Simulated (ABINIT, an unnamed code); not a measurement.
**How the form of the self-energy moves the gap of Sr2TaGaO6 (I4/m)**

How much does the gap of Sr2TaGaO6 (I4/m) depend on the approximation to the self-energy?

Calculated with ABINIT 10.8.3; LDA and many-body steps on it, plane waves.

## (1) Starting point

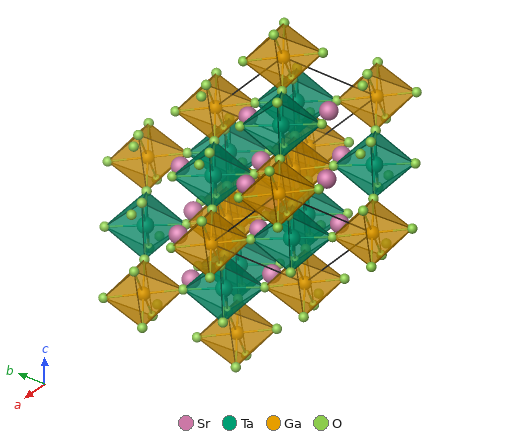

The starting structure, seen from a free direction (strontium pink, tantalum teal, gallium orange, oxygen green). 2×1×1 cells are drawn. This picture shows the conventional cell, with its axes. Some periodic images of atoms are drawn too.

The cell and positions come from the Crystallography Open Database and are kept as given unless a step says otherwise. Spin-orbit coupling is left out unless a step names it.

## (2) Empty states on the mesh, 2×2×2 mesh, 275 bands

This step: ABINIT 10.8.3; DFT, LDA, plane waves, norm-conserving pseudopotentials.

The sums over transitions need many empty states on a uniform mesh; this step solves for them.

Contents of run.abi:

```
acell 3*1.0 Angstrom
rprim 
  -2.787695000000 2.787695000000 3.947450000000
  2.787695000000 -2.787695000000 3.947450000000
  2.787695000000 2.787695000000 -3.947450000000
ntypat 4
znucl 38 73 31 8
natom 10
typat 1 1 2 3 4 4 4 4 4 4
xred 
  0.750000000000 0.250000000000 0.500000000000
  0.250000000000 0.750000000000 0.500000000000
  0.500000000000 0.500000000000 0.000000000000
  0.000000000000 0.000000000000 0.000000000000
  0.249900000000 0.249900000000 0.000000000000
  0.750100000000 0.750100000000 0.000000000000
  0.232700000000 0.267100000000 0.499800000000
  0.267100000000 0.767300000000 0.034400000000
  0.767300000000 0.732900000000 0.500200000000
  0.732900000000 0.232700000000 0.965600000000
pp_dirpath "pseudos"
pseudos "Sr.upf, Ta.upf, Ga.upf, O.upf"
ecut 62
ngkpt 2 2 2
nshiftk 1
shiftk 0 0 0
kptopt 1
chksymbreak 0
iscf -2
irdden 1
istwfk *1
nband 275
nbdbuf 24
tolwfr 1e-09
nstep 60
prtvol 0
indata_prefix "in"
outdata_prefix "out"
tmpdata_prefix "tmp"
```

Run with:

```
$ OMP_NUM_THREADS=4 mpirun -n 4 abinit run.abi > log
```

Numbers of over 12 decimals in the logs are rounded to 6 here.

What it wrote:

```text
.Version 10.8.3 of ABINIT. v10.8.2 released Aug 2026.

 Symmetries : space group I4/m (# 87); Bravais tI (body-center tetrag.)
[... echo of the input left out ...]
== DATASET  1 ==================================================================
-   mpi_nproc: 4, omp_nthreads: 4 (-1 if OMP is not activated)

--- !DatasetInfo
iteration_state: {dtset: 1, }
dimensions: {natom: 10, nkpt: 4, mband: 275, nsppol: 1, nspinor: 1, nspden: 1, mpw: 19339, }
cutoff_energies: {ecut:  62.0, pawecutdg:  -1.0, }
[...]
2.91637    2.92102    2.92102    2.93710    2.94046    2.95740    2.95962    2.96388
   2.96388    2.96691    2.97313    3.02203    3.03291    3.03963    3.04140    3.04791
   3.06260    3.06350    3.06577
 prteigrs : prtvol=0 or 1, do not print more k-points.

== END DATASET(S) ==============================================================
================================================================================

 -outvars: echo values of variables after computation  --------
            nband         275
             nkpt           4
          spgroup          87
 [... the other variables as echoed above ...]

 Calculation completed.
```

Run time: 2.3 min. Hardware: 4 MPI ranks of Arm Neoverse V2, shared host; peak memory 0.89 GiB; 19 min of CPU time.

This step gave:

```
gap                                                           : 3.980 eV
k of the valence top                                          : 0, 0, 0
k of the conduction bottom                                    : 0, 0, 0
least direct gap                                              : 3.980 eV
k points computed                                             : 4
lowest point of the top converged band, above the valence top : 71.0517 eV
```

On this mesh the gap is 3.980 eV.

The density comes from a self-consistent run that is not shown.

## (3) Screening, 2×2×2 mesh, 133 bands, screening to 114.3 eV

The RPA dielectric matrix is built and inverted for each q.

This step: RPA screening on LDA, plane waves, norm-conserving pseudopotentials.

Edit run.abi of step 2 so:

```diff
@@ -28,10 +28,11 @@
 chksymbreak 0
-iscf -2
-irdden 1
 istwfk *1
-nband 275
-nbdbuf 24
-tolwfr 1e-09
-nstep 60
-prtvol 0
+occopt 1
+irdwfk 1
+optdriver 3
+nband 133
+ecuteps 4.2
+inclvkb 2
+awtr 1
+symchi 1
 indata_prefix "in"
```

Run with:

```
$ OMP_NUM_THREADS=1 mpirun -n 16 abinit run.abi > log
```

What it wrote:

```text
.Version 10.8.3 of ABINIT. v10.8.2 released Aug 2026.

 Symmetries : space group I4/m (# 87); Bravais tI (body-center tetrag.)
[... echo of the input left out ...]
== DATASET  1 ==================================================================
-   mpi_nproc: 16, omp_nthreads: 1 (-1 if OMP is not activated)

--- !DatasetInfo
iteration_state: {dtset: 1, }
dimensions: {natom: 10, nkpt: 4, mband: 133, nsppol: 1, nspinor: 1, nspden: 1, mpw: 19339, }
cutoff_energies: {ecut:  62.0, pawecutdg:  -1.0, }
electrons: {nelect:   1.04000000E+02, charge:   0.00000000E+00, occopt:   1.00000000E+00, tsmear:   1.00000000E-02, }

 SCREENING: Calculation of the susceptibility and dielectric matrices

 Based on a program developped by R.W. Godby, V. Olevano, G. Onida, and L. Reining.
 Incorporated in ABINIT by V. Olevano, G.-M. Rignanese, and M. Torrent.
.Using double precision arithmetic ; gwpc =  8

[... cell and pseudopotentials left out ...]
--------------------------------------------------------------------------------

 ==== K-mesh for the wavefunctions ====
 Number of points in the irreducible wedge :     4
[... list of points left out ...]
 Together with  8 symmetry operations and time-reversal symmetry
 yields     8 points in the full Brillouin Zone.

 ==== Q-mesh for the screening function ====
 Number of points in the irreducible wedge :     4
[... list of points left out ...]
 Together with  8 symmetry operations and time-reversal symmetry
 yields     8 points in the full Brillouin Zone.

 setmesh: FFT mesh size selected  =    72x   72x   72
          total number of points  =       373248

 vcoul_init : cutoff-mode = AUXILIARY_FUNCTION
 q-points for optical limit:   1
     1)      0.000010    0.000020    0.000030

- screening: taking advantage of time-reversal symmetry
- Maximum band index for partially occupied states nbvw = 52
- Remaining bands to be divided among processors   nbcw = 81
- Number of bands treated by each node ~5

 Number of electrons calculated from density =  104.0000; Expected =  104.0000
 average of density, n =  0.125594
 r_s =    1.2387
 omega_plasma =   34.1854 [eV]

 calculating chi0 at frequencies [eV] :
  1    0.000000E+00    0.000000E+00
  2    0.000000E+00    3.418538E+01

--------------------------------------------------------------------------------
  q-point number  1        q = ( 0.000000, 0.000000, 0.000000) [r.l.u.]
--------------------------------------------------------------------------------
[... chi0 elements left out ...]
 For q-point:  0.000010 0.000020 0.000030
  dielectric constant =   4.9879
  dielectric constant without local fields =   5.5096

  Average fulfillment of the sum rule on Im[epsilon] for q-point    1 :     35.55  [%]
[... wings left out ...]
  q-point number  2        q = ( 0.500000, 0.000000, 0.000000) [r.l.u.]
--------------------------------------------------------------------------------
[... chi0 elements left out ...]
  Average fulfillment of the sum rule on Im[epsilon] for q-point    2 :     41.41  [%]

 [... 2 further q-points ...]
```

It took 80 s on 16 MPI ranks; peak memory 29 GiB; 21 min of CPU time.

Numbers from this step:

| Item | Value |
| --- | --- |
| ε∞ with local fields, on this mesh, along the program's q direction | 4.988 |
| the same without local fields | 5.510 |
| plasma frequency | 34.19 eV |
| plane waves in the screening matrix | 331 |

Local fields lower ε∞ by 9 %. On a Γ-centred mesh this coarse the value itself is usually too large, while a short band sum pulls it down.

## (4) G0W0, Godby-Needs plasmon pole

The self-energy is evaluated for the states that the input lists, and the levels follow from it, in one-shot runs by the linearised quasiparticle equation.

This step: G0W0 on LDA, plane waves, norm-conserving pseudopotentials.

Edit run.abi of step 3 so:

```diff
@@ -31,8 +31,15 @@
 irdwfk 1
-optdriver 3
+optdriver 4
 nband 133
+gwcalctyp 0
+ecutsigx 62
+symsigma 1
+nkptgw 1
+kptgw 
+  0.0000000000 0.0000000000 0.0000000000
+bdgw 
+  51 54
 ecuteps 4.2
-inclvkb 2
-awtr 1
-symchi 1
+irdscr 1
+ppmodel 1
 indata_prefix "in"
```

What it wrote:

```text
.Version 10.8.3 of ABINIT. v10.8.2 released Aug 2026.

 Symmetries : space group I4/m (# 87); Bravais tI (body-center tetrag.)
[... echo of the input left out ...]
== DATASET  1 ==================================================================
-   mpi_nproc: 16, omp_nthreads: 1 (-1 if OMP is not activated)

--- !DatasetInfo
iteration_state: {dtset: 1, }
dimensions: {natom: 10, nkpt: 4, mband: 133, nsppol: 1, nspinor: 1, nspden: 1, mpw: 19339, }
cutoff_energies: {ecut:  62.0, pawecutdg:  -1.0, }
electrons: {nelect:   1.04000000E+02, charge:   0.00000000E+00, occopt:   1.00000000E+00, tsmear:   1.00000000E-02, }

 SIGMA: Calculation of the GW corrections

 Based on a program developped by R.W. Godby, V. Olevano, G. Onida, and L. Reining.
 Incorporated in ABINIT by V. Olevano, G.-M. Rignanese, and M. Torrent.
.Using double precision arithmetic ; gwpc =  8

[... cell and pseudopotentials left out ...]
--------------------------------------------------------------------------------

 ==== K-mesh for the wavefunctions ====
 Number of points in the irreducible wedge :     4
[... list of points left out ...]
 Together with  8 symmetry operations and time-reversal symmetry
 yields     8 points in the full Brillouin Zone.

 ==== Q-mesh for screening function ====
 Number of points in the irreducible wedge :     4
[... list of points left out ...]
 Together with  8 symmetry operations and time-reversal symmetry
 yields     8 points in the full Brillouin Zone.

 vcoul_init : cutoff-mode = AUXILIARY_FUNCTION
 q-points for optical limit:   1
     1)      0.000010    0.000020    0.000030
 setmesh: FFT mesh size selected  =   120x  120x  120
          total number of points  =      1728000

 Number of electrons calculated from density =  104.0000; Expected =  104.0000
 average of density, n =  0.125594
 r_s =    1.2387
 omega_plasma =   34.1854 [eV]

 === KS Band Gaps ===
  >>>> For spin  1
   Minimum direct gap =   3.9803 [eV], located at k-point      :   0.0000  0.0000  0.0000
   Fundamental gap    =   3.9803 [eV], Top of valence bands at :   0.0000  0.0000  0.0000
                                       Bottom of conduction at :   0.0000  0.0000  0.0000
 SIGMA fundamental parameters:
 PLASMON POLE MODEL  1
 number of plane-waves for SigmaX                19339
 number of plane-waves for SigmaC and W            331
 number of plane-waves for wavefunctions         19339
 number of bands                                   133
 number of independent spin polarizations            1
 number of spinorial components                      1
 number of k-points in IBZ                           4
 number of q-points in IBZ                           4
 number of symmetry operations                       8
 number of k-points in BZ                            8
 number of q-points in BZ                            8
 number of frequencies for dSigma/dE                 9
 frequency step for dSigma/dE [eV]                0.25
 number of omega for Sigma on real axis              0
 max omega for Sigma on real axis  [eV]           0.00
 zcut for avoiding poles [eV]                     0.10

 EPSILON^-1 parameters (SCR file):
 dimension of the eps^-1 matrix on file            331
 dimension of the eps^-1 matrix used               331
 number of plane-waves for wavefunctions         19339
 number of bands                                   133
 number of q-points in IBZ                           4
 number of frequencies                               2
 number of real frequencies                          1
 number of imag frequencies                          1

 matrix elements of self-energy operator (all in [eV])

 Perturbative Calculation

--- !SelfEnergy_ee
iteration_state: {dtset: 1, }
kpoint     : [   0.000,    0.000,    0.000, ]
spin       : 1
KS_gap     :    3.980
QP_gap     :    5.546
Delta_QP_KS:    1.565
data: !SigmaeeData |
     Band     E0 <VxcDFT>   SigX SigC(E0)      Z dSigC/dE  Sig(E)    E-E0       E
       51   6.480 -19.904 -24.670   4.945   0.794  -0.259 -19.762   0.143   6.622
       52   6.480 -19.904 -24.670   4.945   0.794  -0.259 -19.762   0.143   6.622
       53  10.460 -17.219 -12.351  -2.833   0.839  -0.192 -15.511   1.708  12.168
       54  10.460 -17.219 -12.351  -2.833   0.839  -0.192 -15.511   1.708  12.168

== END DATASET(S) ==============================================================
================================================================================

 -outvars: echo values of variables after computation  --------
           etotal      0.0000000000E+00
            nband         133
             nkpt           4
          spgroup          87
 [... the other variables as echoed above ...]

 Calculation completed.
```

Elapsed: 10 s, on 16 MPI ranks; peak memory 11 GiB.

Numbers from this step:

```
G0W0 gap on the points computed              : 5.546 eV
starting gap on the mesh                     : 3.980 eV
k of the valence top                         : 0, 0, 0
k of the conduction bottom                   : 0, 0, 0
Z at the valence top                         : 0.794
Z at the conduction bottom                   : 0.839
least direct G0W0 gap on the computed points : 5.546 eV
```

The gap on the mesh goes from 3.98 eV to 5.55 eV, a correction of +1.57 eV.

## (5) G0W0, Hybertsen-Louie plasmon pole

Edit run.abi of step 4 so:

```diff
@@ -43,3 +43,3 @@
 irdscr 1
-ppmodel 1
+ppmodel 2
 indata_prefix "in"
```

What it wrote:

```text
.Version 10.8.3 of ABINIT. v10.8.2 released Aug 2026.

 Symmetries : space group I4/m (# 87); Bravais tI (body-center tetrag.)
[... echo of the input left out ...]
== DATASET  1 ==================================================================
-   mpi_nproc: 16, omp_nthreads: 1 (-1 if OMP is not activated)

--- !DatasetInfo
iteration_state: {dtset: 1, }
dimensions: {natom: 10, nkpt: 4, mband: 133, nsppol: 1, nspinor: 1, nspden: 1, mpw: 19339, }
cutoff_energies: {ecut:  62.0, pawecutdg:  -1.0, }
electrons: {nelect:   1.04000000E+02, charge:   0.00000000E+00, occopt:   1.00000000E+00, tsmear:   1.00000000E-02, }

 SIGMA: Calculation of the GW corrections

 Based on a program developped by R.W. Godby, V. Olevano, G. Onida, and L. Reining.
 Incorporated in ABINIT by V. Olevano, G.-M. Rignanese, and M. Torrent.
.Using double precision arithmetic ; gwpc =  8

[... cell and pseudopotentials left out ...]
--------------------------------------------------------------------------------

 ==== K-mesh for the wavefunctions ====
 Number of points in the irreducible wedge :     4
[... list of points left out ...]
 Together with  8 symmetry operations and time-reversal symmetry
 yields     8 points in the full Brillouin Zone.

 ==== Q-mesh for screening function ====
 Number of points in the irreducible wedge :     4
[... list of points left out ...]
 Together with  8 symmetry operations and time-reversal symmetry
 yields     8 points in the full Brillouin Zone.

 vcoul_init : cutoff-mode = AUXILIARY_FUNCTION
 q-points for optical limit:   1
     1)      0.000010    0.000020    0.000030
 setmesh: FFT mesh size selected  =   120x  120x  120
          total number of points  =      1728000

 Number of electrons calculated from density =  104.0000; Expected =  104.0000
[...]
number of k-points in IBZ                           4
 number of q-points in IBZ                           4
 number of symmetry operations                       8
 number of k-points in BZ                            8
 number of q-points in BZ                            8
 number of frequencies for dSigma/dE                 9
 frequency step for dSigma/dE [eV]                0.25
 number of omega for Sigma on real axis              0
 max omega for Sigma on real axis  [eV]           0.00
 zcut for avoiding poles [eV]                     0.10

 EPSILON^-1 parameters (SCR file):
 dimension of the eps^-1 matrix on file            331
 dimension of the eps^-1 matrix used               331
 number of plane-waves for wavefunctions         19339
 number of bands                                   133
 number of q-points in IBZ                           4
 number of frequencies                               2
 number of real frequencies                          1
 number of imag frequencies                          1

 matrix elements of self-energy operator (all in [eV])

 Perturbative Calculation

--- !SelfEnergy_ee
iteration_state: {dtset: 1, }
kpoint     : [   0.000,    0.000,    0.000, ]
spin       : 1
KS_gap     :    3.980
QP_gap     :    6.279
Delta_QP_KS:    2.298
data: !SigmaeeData |
     Band     E0 <VxcDFT>   SigX SigC(E0)      Z dSigC/dE  Sig(E)    E-E0       E
       51   6.480 -19.904 -24.670   4.291   0.876  -0.142 -20.320  -0.416   6.064
       52   6.480 -19.904 -24.670   4.291   0.876  -0.142 -20.320  -0.416   6.064
       53  10.460 -17.219 -12.351  -2.757   0.892  -0.121 -15.336   1.883  12.343
       54  10.460 -17.219 -12.351  -2.757   0.892  -0.121 -15.336   1.883  12.343

== END DATASET(S) ==============================================================
================================================================================

 -outvars: echo values of variables after computation  --------
           etotal      0.0000000000E+00
            nband         133
             nkpt           4
          spgroup          87
 [... the other variables as echoed above ...]

 Calculation completed.
```

Elapsed: 10 s, on 16 MPI ranks; peak memory 10 GiB; 2.7 min of CPU time.

Numbers from this step:

| Item | Value |
| --- | --- |
| G0W0 gap on the points computed | 6.279 eV |
| starting gap on the mesh | 3.980 eV |
| k of the valence top | 0, 0, 0 |
| k of the conduction bottom | 0, 0, 0 |
| Z at the valence top | 0.876 |
| Z at the conduction bottom | 0.892 |
| least direct G0W0 gap on the computed points | 6.279 eV |

Against G0W0 in ABINIT (2×2×2 mesh, 133 bands, screening to 114.3 eV, Godby-Needs plasmon pole), the gap moves by +0.733 eV.

## (6) G0W0, Engel-Farid plasmon pole

Edit run.abi of step 5 so:

```diff
@@ -43,3 +43,3 @@
 irdscr 1
-ppmodel 2
+ppmodel 4
 indata_prefix "in"
```

What it wrote:

```text
.Version 10.8.3 of ABINIT. v10.8.2 released Aug 2026.

 Symmetries : space group I4/m (# 87); Bravais tI (body-center tetrag.)
[... echo of the input left out ...]
== DATASET  1 ==================================================================
-   mpi_nproc: 16, omp_nthreads: 1 (-1 if OMP is not activated)

--- !DatasetInfo
iteration_state: {dtset: 1, }
dimensions: {natom: 10, nkpt: 4, mband: 133, nsppol: 1, nspinor: 1, nspden: 1, mpw: 19339, }
cutoff_energies: {ecut:  62.0, pawecutdg:  -1.0, }
[...]
52   6.480 -19.904 -24.670   4.960   0.815  -0.228 -19.746   0.158   6.638
       53  10.460 -17.219 -12.351  -2.692   0.856  -0.168 -15.356   1.862  12.322
       54  10.460 -17.219 -12.351  -2.692   0.856  -0.168 -15.356   1.862  12.322

== END DATASET(S) ==============================================================
================================================================================

 -outvars: echo values of variables after computation  --------
           etotal      0.0000000000E+00
            nband         133
             nkpt           4
          spgroup          87
 [... the other variables as echoed above ...]

 Calculation completed.
```

Wall time 10 s (16 MPI ranks); peak memory 9 GiB.

Numbers from this step:

```
G0W0 gap on the points computed              : 5.684 eV
starting gap on the mesh                     : 3.980 eV
k of the valence top                         : 0, 0, 0
k of the conduction bottom                   : 0, 0, 0
least direct G0W0 gap on the computed points : 5.684 eV
```

Against G0W0 in ABINIT (2×2×2 mesh, 133 bands, screening to 114.3 eV, Godby-Needs plasmon pole), the gap moves by +0.138 eV.

[end of part 1 of 2]

[Paths, hosts, dates, memory and timing lines, banners, echoed tables and standing remarks are left out of the program output.]

[Logs are printed without paths, hosts, clocks, repeated set-up lines and the standing remarks that a program may print on its own settings, such as how far it seeks lower states.]

[Runs of the session that timed out or met a known fault of the program may be left out.]

[Hosts, paths, dates, database ids (printed as entryN), source tags and the programs' standing remarks are cut or masked in the printed files.]

[G0W0 gaps are taken among the corrected bands and points alone; a level outside them can change the order at an edge.]

[Where the unnamed code stands beside ABINIT at settings called matched, ABINIT's density can come from a denser mesh and the files from another edition; pairs whose starting gaps differed by over 0.03 eV were left out, so agreement reads better than it is.]
